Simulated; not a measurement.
**CH5B2NO: a spread of methods and bases**

How do the results and run time of CH5B2NO respond when the settings are drawn wide?

The runs use an electronic-structure code, Gaussian basis; the settings change from run to run.

## (1) The relaxed structure

An earlier PBE0-D4 in a triple-zeta def2 set relaxation fixed the geometry.

10 atoms, charge 0, spin multiplicity 1.

Atoms are counted from 1 here; the program's logs count them from 0.

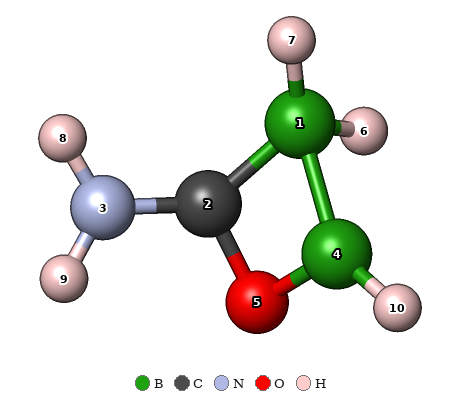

The structure; boron green, carbon dark grey, nitrogen light blue, oxygen red, hydrogen pink; atoms are numbered from 1 in the order of the file.

## (2) RPA/def2-SVPD

Options: charge -1, multiplicity 2, correlated electrons set to all.

in.yaml

```yaml
crystal:
  periodic: [false, false, false]
  atoms:
    - {symbol: B, position_ang: [-0.691387, 0.435105, 0.873962]}
    - {symbol: C, position_ang: [-0.149709, -0.362866, -0.314069]}
    - {symbol: N, position_ang: [0.372426, -1.568993, -0.487267]}
    - {symbol: B, position_ang: [0.360309, 1.375691, -0.107214]}
    - {symbol: O, position_ang: [0.204437, 0.568787, -1.250254]}
    - {symbol: H, position_ang: [-1.582656, 1.154032, 0.457223]}
    - {symbol: H, position_ang: [-0.697288, 0.063732, 2.008623]}
    - {symbol: H, position_ang: [0.175701, -2.290585, 0.181890]}
    - {symbol: H, position_ang: [1.016303, -1.755264, -1.238497]}
    - {symbol: H, position_ang: [1.075063, 2.329159, -0.121496]}
basis:
  gaussian: {orbitals: def2-SVPD}
total_charge: -1
magnetization: {spin_polarized: true, initial_magnetization: 1}
hamiltonian: {xc: {name: HF}}
correlation: {method: rpa, electrons: all}
```

Run with:

```sh
$ dft run in.yaml --threads 2 --pin off --events-out ev --progress --plain --max-ram 4352MiB
```

Standard output:

```text
Functional definition: HF
  name "HF"
  cite "Fock, Z. Phys. 61, 126 (1930) doi:10.1007/BF01340294"
  parent pbe
  exchange = exact_x
  correlation = 0
1410 factors; integrals over basis functions are off by at most 9.0e-4 eV
mean field evaluation 1: about -5960.3864 eV, gradient 2.5e1 eV
mean field evaluation 2: about -5960.4741 eV, gradient 2.5e1 eV
mean field evaluation 4: about -5964.5243 eV, gradient 3.0e0 eV
mean field evaluation 8: about -5964.6377 eV, gradient 4.4e-1 eV
mean field evaluation 16: about -5964.6710 eV, gradient 2.3e-4 eV
mean field evaluation 32: about -5964.6668 eV, gradient 1.5e-1 eV
mean field evaluation 64: about -5964.6653 eV, gradient 2.3e-1 eV
mean field evaluation 96: about -5964.6640 eV, gradient 3.0e-1 eV
mean field evaluation 128: about -5964.6709 eV, gradient 1.1e-2 eV
a density is far from that of the atoms, so the factors are made again for it
1437 factors; integrals over basis functions are off by at most 7.6e-4 eV
mean field evaluation 160: about -5964.6710 eV, gradient 2.0e-6 eV
mean field evaluation 192: about -5964.6523 eV, gradient 3.8e-1 eV
mean field evaluation 224: about -5964.3034 eV, gradient 9.2e-1 eV
mean field evaluation 256: about -5964.6205 eV, gradient 9.9e-1 eV
mean field evaluation 288: about -5964.6709 eV, gradient 1.3e-2 eV
mean field -5964.67100585 eV, -219.1976164658 hartree, gradient 2.4e-6 eV, S^2 0.750662; 13 other end points of the search recorded, 0 dependent functions left out
reference -5964.67100585 eV, -219.1976164658 hartree; 19, 18 occupied and 124, 125 virtual orbitals, 1437 factors
Total energy: -5986.96706897 eV, -220.0169816725 hartree
```

It took 38 s on 2 threads of Intel Xeon 6975P-C, shared host; peak memory 0.45 GiB.

⟨S²⟩ 0.751.

## (3) B3LYP/aug-cc-pVTZ

Set apart from the defaults: multiplicity 3, a grid of angular degree 11, finite nuclei, D3(BJ) with three-body dispersion.

in.yaml: that of step 2 with these lines changed.

```diff
@@ -14,6 +14,5 @@
 basis:
-  gaussian: {orbitals: def2-SVPD}
-total_charge: -1
-magnetization: {spin_polarized: true, initial_magnetization: 1}
-hamiltonian: {xc: {name: HF}}
-correlation: {method: rpa, electrons: all}
+  gaussian: {orbitals: aug-cc-pVTZ, final_grid: {core_spheres: 5, valence_spheres: 4, degree: 11}, nuclear_model: gaussian}
+magnetization: {spin_polarized: true, initial_magnetization: 2}
+hamiltonian: {xc: {name: B3LYP}, dispersion: d3bjatm}
+output: {forces: true}
```

The command is unchanged.

Standard output (excerpt; [...] marks lines left out):

```text
Functional definition: B3LYP
  name "B3LYP"
  cite "Stephens, Devlin, Chabalowski & Frisch, J. Phys. Chem. 98, 11623 (1994) doi:10.1021/j100096a001"
  cite "Becke, Phys. Rev. A 38, 3098 (1988) doi:10.1103/PhysRevA.38.3098"
  cite "Lee, Yang & Parr, Phys. Rev. B 37, 785 (1988) doi:10.1103/PhysRevB.37.785"
  cite "Vosko, Wilk & Nusair, Can. J. Phys. 58, 1200 (1980) doi:10.1139/p80-159"
[...]
1411 factors; their error is unknown
[...]
mean field -6006.13156176 eV, -220.7212637926 hartree, gradient 1.3e-5 eV, S^2 2.006691; 3 other end points of the search recorded, 0 dependent functions left out
[...]
reference -6006.13197398 eV, -220.7212789413 hartree; 19, 17 occupied and 326, 328 virtual orbitals, 1411 factors
Total energy: -6006.42895871 eV, -220.7321929290 hartree
Atom 0 at    -0.691387     0.435105     0.873962 Å, force    -2.668670     0.081950     2.020845 eV/Å
Atom 1 at    -0.149709    -0.362866    -0.314069 Å, force     1.826097    -0.002322     0.049728 eV/Å
Atom 2 at     0.372426    -1.568993    -0.487267 Å, force     0.246980    -1.668871     0.148651 eV/Å
Atom 3 at     0.360309     1.375691    -0.107214 Å, force     0.705879     0.778605    -1.576264 eV/Å
Atom 4 at     0.204437     0.568787    -1.250254 Å, force    -0.140360     0.742584    -1.885794 eV/Å
Atom 5 at    -1.582656     1.154032     0.457223 Å, force    -0.493899     0.216322     0.716735 eV/Å
Atom 6 at    -0.697288     0.063732     2.008623 Å, force     0.223913     0.179784    -0.109128 eV/Å
Atom 7 at     0.175701    -2.290585     0.181890 Å, force     0.068028    -0.069066    -0.100282 eV/Å
Atom 8 at     1.016303    -1.755264    -1.238497 Å, force    -0.118617     0.049060    -0.036193 eV/Å
Atom 9 at     1.075063     2.329159    -0.121496 Å, force     0.350649    -0.308048     0.771702 eV/Å
Dipole moment:     0.274135    -0.568268    -0.040227 e Å
```

It took 35 s on 2 threads of Intel Xeon 6975P-C, shared host; peak memory 1.4 GiB.

Largest force 3.348 eV/Å, dipole 3.04 D, ⟨S²⟩ 2.007.

## (4) BHLYP/cc-pVTZ

Set apart from the defaults: high accuracy.

in.yaml: that of step 3 with these lines changed.

```diff
@@ -14,5 +14,4 @@
 basis:
-  gaussian: {orbitals: aug-cc-pVTZ, final_grid: {core_spheres: 5, valence_spheres: 4, degree: 11}, nuclear_model: gaussian}
-magnetization: {spin_polarized: true, initial_magnetization: 2}
-hamiltonian: {xc: {name: B3LYP}, dispersion: d3bjatm}
-output: {forces: true}
+  gaussian: {orbitals: cc-pVTZ}
+hamiltonian: {xc: {name: BHLYP}}
+accuracy: high
```

Launched as before.

Standard output:

```text
Functional definition: BHLYP
  name "BHLYP"
  cite "Becke, J. Chem. Phys. 98, 1372 (1993) doi:10.1063/1.464304"
  cite "Becke, Phys. Rev. A 38, 3098 (1988) doi:10.1103/PhysRevA.38.3098"
  cite "Lee, Yang & Parr, Phys. Rev. B 37, 785 (1988) doi:10.1103/PhysRevB.37.785"
  parameter a = 0.5
  exchange = (1 - a)*b88_x + a*exact_x
  correlation = lyp_c
3930 factors; integrals over basis functions are off by at most 3.0e-9 eV
mean field evaluation 1: about -6001.5688 eV, gradient 4.7e1 eV
mean field evaluation 2: about -6003.2746 eV, gradient 4.0e1 eV
mean field evaluation 4: about -6006.1658 eV, gradient 2.0e0 eV
mean field evaluation 8: about -6006.3191 eV, gradient 2.4e-1 eV
mean field evaluation 16: about -6006.3193 eV, gradient 1.5e-4 eV
mean field -6006.31927058 eV, -220.7281619645 hartree, gradient 5.4e-8 eV, S^2 0.000000; 0 other end points of the search recorded, 0 dependent functions left out
reference -6006.31929987 eV, -220.7281630409 hartree; 18, 18 occupied and 202, 202 virtual orbitals, 3930 factors
Total energy: -6006.31929987 eV, -220.7281630409 hartree
```

It took 18 s on 2 threads of Intel Xeon 6975P-C, shared host; peak memory 1.4 GiB.

## (5) PBEsol/6-31G

This run has unrestricted orbitals, a grid of angular degree 23, D3(BJ) dispersion.

in.yaml: that of step 4 with these lines changed.

```diff
@@ -14,4 +14,4 @@
 basis:
-  gaussian: {orbitals: cc-pVTZ}
-hamiltonian: {xc: {name: BHLYP}}
-accuracy: high
+  gaussian: {orbitals: 6-31G, final_grid: {core_spheres: 8, valence_spheres: 7, degree: 23}}
+magnetization: {spin_polarized: true, initial_magnetization: 0}
+hamiltonian: {xc: {name: PBEsol}, dispersion: d3bj}
```

Launched as before.

Standard output:

```text
Functional definition: PBEsol
  name "PBEsol"
  cite "Perdew et al., Phys. Rev. Lett. 100, 136406 (2008) doi:10.1103/PhysRevLett.100.136406"
  cite "Perdew, Burke & Ernzerhof, Phys. Rev. Lett. 77, 3865 (1996) doi:10.1103/PhysRevLett.77.3865"
  parent pbesol
  exchange = pbesol_x
  correlation = pbesol_c
746 factors; integrals over basis functions are off by at most 2.1e-4 eV
mean field evaluation 1: about -5967.4362 eV, gradient 3.7e1 eV
mean field evaluation 2: about -5960.5667 eV, gradient 5.6e1 eV
mean field evaluation 4: about -5973.6494 eV, gradient 4.3e0 eV
mean field evaluation 8: about -5973.7252 eV, gradient 2.5e-1 eV
mean field -5973.72557891 eV, -219.5303658882 hartree, gradient 8.3e-5 eV, S^2 0.000000; 0 other end points of the search recorded, 0 dependent functions left out
reference -5973.72560637 eV, -219.5303668975 hartree; 18, 18 occupied and 37, 37 virtual orbitals, 746 factors
Total energy: -5973.78855937 eV, -219.5326803775 hartree
```

Wall time 0.75 s (2 threads of Intel Xeon 6975P-C, shared host).

⟨S²⟩ 0.000.

## (6) B2GP-PLYP/aug-cc-pVDZ

Options: coordinates scaled by 1.25.

in.yaml

```yaml
crystal:
  periodic: [false, false, false]
  atoms:
    - {symbol: B, position_ang: [-0.864234, 0.543881, 1.092452]}
    - {symbol: C, position_ang: [-0.187136, -0.453582, -0.392587]}
    - {symbol: N, position_ang: [0.465533, -1.961241, -0.609084]}
    - {symbol: B, position_ang: [0.450387, 1.719614, -0.134018]}
    - {symbol: O, position_ang: [0.255547, 0.710984, -1.562818]}
    - {symbol: H, position_ang: [-1.978319, 1.442540, 0.571529]}
    - {symbol: H, position_ang: [-0.871610, 0.079665, 2.510779]}
    - {symbol: H, position_ang: [0.219626, -2.863231, 0.227362]}
    - {symbol: H, position_ang: [1.270379, -2.194080, -1.548122]}
    - {symbol: H, position_ang: [1.343828, 2.911449, -0.151870]}
basis:
  gaussian: {orbitals: aug-cc-pVDZ}
hamiltonian: {xc: {name: B2GP-PLYP}}
```

Launched as before.

Standard output (excerpt; [...] marks lines left out):

```text
Functional definition: B2GP-PLYP
  name "B2GP-PLYP"
  cite "Karton, Tarnopolsky, Lamère, Schatz & Martin, J. Phys. Chem. A 112, 12868 (2008) doi:10.1021/jp801805p"
  cite "Becke, Phys. Rev. A 38, 3098 (1988) doi:10.1103/PhysRevA.38.3098"
  cite "Lee, Yang & Parr, Phys. Rev. B 37, 785 (1988) doi:10.1103/PhysRevB.37.785"
[...]
1566 factors; integrals over basis functions are off by at most 8.4e-4 eV
[...]
mean field -5982.35234782 eV, -219.8473937982 hartree, gradient 6.9e-6 eV, S^2 0.000000; 0 other end points of the search recorded, 0 dependent functions left out
5 core orbitals not correlated: weight in the atoms' cores, before any rotation towards them, 1.000 or more for the frozen orbitals, at most 0.000 for the correlated occupied ones
reference -5982.35251771 eV, -219.8474000416 hartree; 13, 13 occupied and 142, 142 virtual orbitals, 1566 factors
second order -25.10918951 eV of doubles, -0.00000000 eV of singles
Total energy: -5991.39182593 eV, -220.1795884917 hartree
```

Wall time 6.5 s (2 threads of Intel Xeon 6975P-C, shared host).

(Continued in part 2 of 2.)
